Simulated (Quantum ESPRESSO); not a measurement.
# Collinear magnetic orders of MnSi with Quantum ESPRESSO

A self-consistent run ends on one state, which hangs on the start. Several orders of MnSi are started in Quantum ESPRESSO and their energies compared.

Calculated with Quantum ESPRESSO 7.5; LDA; plane waves with GBRV 1.5 LDA potentials, no spin-orbit coupling.

**What experiment says.**

“Understanding the muSR spectra of MnSi without magnetic polarons” (2014, arxiv:1405.0140) quotes from earlier work for MnSi, cubic B20 (bulk crystal, 0 K): moment (static ordered moment per Mn, T to 0 K) about 0.4 μB [Rounded literature value for the low-temperature limit].

The database entry behind the starting cell differs from later determinations by our own check (0.1 to 0.3 % short, probably kX units), so it need not match the best structure at ambient conditions.

## 1. Set-up

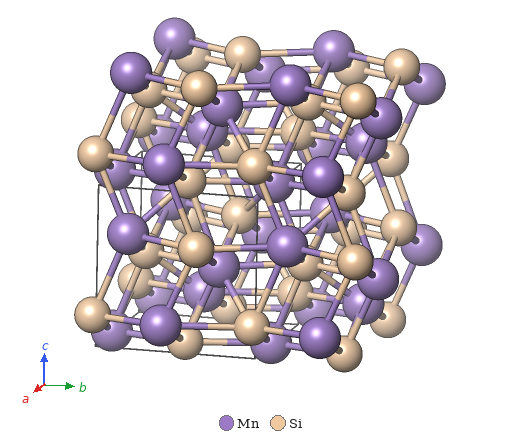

Start, viewed slightly off an axis; manganese light purple, silicon light orange. 2×2×2 cells are drawn.

The cell comes from the Crystallography Open Database.

## 2. Run 1, typed as ferro ++++

The signs are those of the starting moments on the seeded atoms, the atoms that are given a moment.

File pw.in:

```
&CONTROL
  calculation = 'scf'
  prefix = 'pwscf'
  outdir = './tmp'
  pseudo_dir = './pseudo'
  disk_io = 'nowf'
/
&SYSTEM
  ibrav = 0
  nat = 8
  ntyp = 2
  ecutwfc = 40
  ecutrho = 280
  nbnd = 57
  occupations = 'smearing'
  smearing = 'fd'
  degauss = 0.00734986
  nspin = 2
  starting_magnetization(1) = 0.2333
  starting_magnetization(2) = 0
/
&ELECTRONS
  conv_thr = 1.6d-08
  electron_maxstep = 150
  mixing_beta = 0.3
/
ATOMIC_SPECIES
Mn     54.9380 mn_lda_v1.5.uspp.F.UPF
Si     28.0850 si_lda_v1.uspp.F.UPF
CELL_PARAMETERS angstrom
   4.5480000000    0.0000000000    0.0000000000
   0.0000000000    4.5480000000    0.0000000000
   0.0000000000    0.0000000000    4.5480000000
ATOMIC_POSITIONS crystal
Mn      0.1380000000    0.1380000000    0.1380000000
Mn      0.3620000000    0.8620000000    0.6380000000
Mn      0.6380000000    0.3620000000    0.8620000000
Mn      0.8620000000    0.6380000000    0.3620000000
Si      0.8460000000    0.8460000000    0.8460000000
Si      0.6540000000    0.1540000000    0.3460000000
Si      0.3460000000    0.6540000000    0.1540000000
Si      0.1540000000    0.3460000000    0.6540000000
K_POINTS automatic
6 6 6 0 0 0
```

Command:

```sh
> OMP_NUM_THREADS=1 mpirun -n 4 pw.x -nk 4 -in pw.in > pw.out
```

Log:

```text
Program PWSCF v.7.5 starts

     Message from routine setup:
     using ibrav=0 with symmetry is DISCOURAGED, use correct ibrav instead

     K-points division:     npool     =       4
     Subspace diagonalization in iterative solution of the eigenvalue problem:

     G-vector sticks info
     --------------------
     sticks:   dense  smooth     PW     G-vecs:    dense   smooth      PW
     Sum        1649     949    293                50181    21823    3695

     Using Slab Decomposition

     bravais-lattice index     =            0
     lattice parameter (alat)  =       8.5945  a.u.
     unit-cell volume          =     634.8308 (a.u.)^3
     number of atoms/cell      =            8
     number of atomic types    =            2
     number of electrons       =        76.00
     number of Kohn-Sham states=           57
     kinetic-energy cutoff     =      40.0000  Ry
     charge density cutoff     =     280.0000  Ry
     scf convergence threshold =      1.6E-08
     mixing beta               =       0.3000
     number of iterations used =            8  plain     mixing
     Exchange-correlation= SLA  PZ   NOGX NOGC
                           (   1   1   0   0   0   0   0)

     celldm(1)=   8.594474  celldm(2)=   0.000000  celldm(3)=   0.000000
     celldm(4)=   0.000000  celldm(5)=   0.000000  celldm(6)=   0.000000

     crystal axes: (cart. coord. in units of alat)
               a(1) = (   1.000000   0.000000   0.000000 )
               a(2) = (   0.000000   1.000000   0.000000 )
               a(3) = (   0.000000   0.000000   1.000000 )

     reciprocal axes: (cart. coord. in units 2 pi/alat)
               b(1) = (  1.000000  0.000000  0.000000 )
               b(2) = (  0.000000  1.000000  0.000000 )
               b(3) = (  0.000000  0.000000  1.000000 )

     PseudoPot. # 1 for Mn read from file:
     mn_lda_v1.5.uspp.F.UPF
     Pseudo is Ultrasoft + core correction, Zval = 15.0
     Generated by new atomic code, or converted to UPF format
     Using radial grid of  859 points,  6 beta functions with:
                l(1) =   0
                l(2) =   0
                l(3) =   1
                l(4) =   1
                l(5) =   2
                l(6) =   2
     Q(r) pseudized with  8 coefficients,  rinner =    0.950   0.950   0.950
                                                       0.950   0.950

     PseudoPot. # 2 for Si read from file:
     si_lda_v1.uspp.F.UPF
     Pseudo is Ultrasoft + core correction, Zval =  4.0
     Generated by new atomic code, or converted to UPF format
     Using radial grid of  899 points,  6 beta functions with:
                l(1) =   0
                l(2) =   0
                l(3) =   1
                l(4) =   1
                l(5) =   2
                l(6) =   2
     Q(r) pseudized with  8 coefficients,  rinner =    0.900   0.900   0.900
                                                       0.900   0.900

     atomic species   valence    mass     pseudopotential
     Mn               15.00    54.93800     Mn( 1.00)
     Si                4.00    28.08500     Si( 1.00)

     Starting magnetic structure
     atomic species   magnetization
     Mn              0.233
     Si              0.000

     12 Sym. Ops. (no inversion) found ( 9 have fractional translation)

   Cartesian axes

     site n.     atom                  positions (alat units)
         1        Mn     tau(   1) = (   0.1380000   0.1380000   0.1380000  )
         2        Mn     tau(   2) = (   0.3620000   0.8620000   0.6380000  )
         3        Mn     tau(   3) = (   0.6380000   0.3620000   0.8620000  )
         4        Mn     tau(   4) = (   0.8620000   0.6380000   0.3620000  )
         5        Si     tau(   5) = (   0.8460000   0.8460000   0.8460000  )
         6        Si     tau(   6) = (   0.6540000   0.1540000   0.3460000  )
         7        Si     tau(   7) = (   0.3460000   0.6540000   0.1540000  )
         8        Si     tau(   8) = (   0.1540000   0.3460000   0.6540000  )

     number of k points=    24  Fermi-Dirac smearing, width (Ry)=  0.0073
                       cart. coord. in units 2pi/alat
        k(    1) = (   0.0000000   0.0000000   0.0000000), wk =   0.0046296
        k(    2) = (   0.0000000   0.0000000   0.1666667), wk =   0.0277778
        k(    3) = (   0.0000000   0.0000000   0.3333333), wk =   0.0277778
        k(    4) = (   0.0000000   0.0000000  -0.5000000), wk =   0.0138889
        k(    5) = (   0.0000000   0.1666667   0.1666667), wk =   0.0555556
        [... 19 further k-points ...]

     Dense  grid:    50181 G-vectors     FFT dimensions: (  48,  48,  48)

     Smooth grid:    21823 G-vectors     FFT dimensions: (  36,  36,  36)

     Check: negative core charge=   -0.000040
     Generating pointlists ...
     new r_m :   0.2086 (alat units)  1.7930 (a.u.) for type    1
     new r_m :   0.2086 (alat units)  1.7930 (a.u.) for type    2

     Initial potential from superposition of free atoms

     starting charge      73.9973, renormalised to      76.0000
     Starting wfcs are   68 randomized atomic wfcs

     Self-consistent Calculation

     iteration #  1     ecut=    40.00 Ry     beta= 0.30
     Davidson diagonalization with overlap
     ethr =  1.00E-02,  avg # of iterations =  4.5

     total energy              =    -881.51931712 Ry
     estimated scf accuracy    <       7.26935813 Ry

     total magnetization       =     5.99 Bohr mag/cell
     absolute magnetization    =     7.15 Bohr mag/cell

     iteration #  2     ecut=    40.00 Ry     beta= 0.30
     Davidson diagonalization with overlap
     ethr =  9.56E-03,  avg # of iterations =  2.2

     total energy              =    -883.04549777 Ry
     estimated scf accuracy    <       3.77890730 Ry

     total magnetization       =     7.70 Bohr mag/cell
     absolute magnetization    =     8.81 Bohr mag/cell

     iteration #  3     ecut=    40.00 Ry     beta= 0.30
     Davidson diagonalization with overlap
     ethr =  4.97E-03,  avg # of iterations =  1.1

     total energy              =    -883.54904244 Ry
     estimated scf accuracy    <       0.12007380 Ry

     total magnetization       =     7.48 Bohr mag/cell
     absolute magnetization    =     8.67 Bohr mag/cell

     [... further iterations left out ...]

     iteration # 17     ecut=    40.00 Ry     beta= 0.30
     Davidson diagonalization with overlap
     ethr =  2.72E-09,  avg # of iterations =  3.0

     total energy              =    -883.61044300 Ry
     estimated scf accuracy    <       0.00000030 Ry

     total magnetization       =     3.19 Bohr mag/cell
     absolute magnetization    =     3.61 Bohr mag/cell

     iteration # 18     ecut=    40.00 Ry     beta= 0.30
     Davidson diagonalization with overlap
     ethr =  3.93E-10,  avg # of iterations =  2.0

     total energy              =    -883.61044301 Ry
     estimated scf accuracy    <       0.00000004 Ry

     total magnetization       =     3.19 Bohr mag/cell
     absolute magnetization    =     3.62 Bohr mag/cell

     iteration # 19     ecut=    40.00 Ry     beta= 0.30
     Davidson diagonalization with overlap
     ethr =  4.64E-11,  avg # of iterations =  4.1

     total energy              =    -883.61044315 Ry
     estimated scf accuracy    <       0.00000002 Ry

     total magnetization       =     3.19 Bohr mag/cell
     absolute magnetization    =     3.61 Bohr mag/cell

     iteration # 20     ecut=    40.00 Ry     beta= 0.30
     Davidson diagonalization with overlap
     ethr =  2.36E-11,  avg # of iterations =  2.1

     Magnetic moment per site  (integrated on atomic sphere of radius R)
     atom   1 (R=0.209)  charge= 13.0034  magn=  0.7982
     atom   2 (R=0.209)  charge= 13.0034  magn=  0.7982
     atom   3 (R=0.209)  charge= 13.0034  magn=  0.7982
     atom   4 (R=0.209)  charge= 13.0034  magn=  0.7982
     atom   5 (R=0.209)  charge=  1.7572  magn= -0.0283
     atom   6 (R=0.209)  charge=  1.7572  magn= -0.0283
     atom   7 (R=0.209)  charge=  1.7572  magn= -0.0283
     atom   8 (R=0.209)  charge=  1.7572  magn= -0.0283

     End of self-consistent calculation

     [... lines left out ...]
     the Fermi energy is    15.2694 ev

!    total energy              =    -883.61044316 Ry
     estimated scf accuracy    <          3.2E-09 Ry
     smearing contrib. (-TS)   =      -0.01710489 Ry
     internal energy E=F+TS    =    -883.59333827 Ry

     The total energy is F=E-TS. E is the sum of the following terms:
     one-electron contribution =    -462.30320106 Ry
     hartree contribution      =     271.77490573 Ry
     xc contribution           =    -122.83370857 Ry
     ewald contribution        =    -570.23133436 Ry

     total magnetization       =     3.19 Bohr mag/cell
     absolute magnetization    =     3.61 Bohr mag/cell

     convergence has been achieved in  20 iterations

=------------------------------------------------------------------------------=
   JOB DONE.
=------------------------------------------------------------------------------=
```

It took 60 s on 4 MPI ranks of Intel Xeon Platinum 8488C (Sapphire Rapids), shared host; peak memory 0.62 GiB.

Spin moment in the atom's sphere by atom:

```csv
atom,spin moment in the atom's sphere (μB)
Mn1,0.798
Mn2,0.798
Mn3,0.798
Mn4,0.798
Si5,-0.028
Si6,-0.028
Si7,-0.028
Si8,-0.028
```

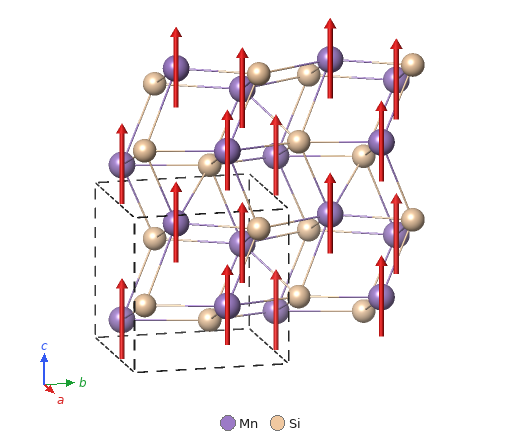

Spin moment in the atom's sphere as arrows, the longest 0.798 μB. Up and down stand for the sign. Arrows give size and sign along the axis of quantisation, drawn up and down the page. 1×2×2 cells are drawn.

This step gave:

| Quantity | Value |
| --- | --- |
| smearing term TS | 0.2327 eV |
| magnetization | 3.187 μB |
| absolute magnetization | 3.613 μB |
| final state | ferromagnetic |

[end of part 1 of 2]

[Logs and program files are shortened in this print: banners, set-up blocks, solver, clock and traceback lines can be left out without a mark of their own.]

[Logs are printed without paths, hosts, clocks, repeated set-up lines and the standing remarks that a program may print on its own settings, such as how far it seeks lower states.]

[Hosts, paths, dates, database ids (printed as entryN), source tags and the programs' standing remarks are cut or masked in the printed files.]

[Where a cell is said to come from a database of computed structures, the database is the Materials Project.]
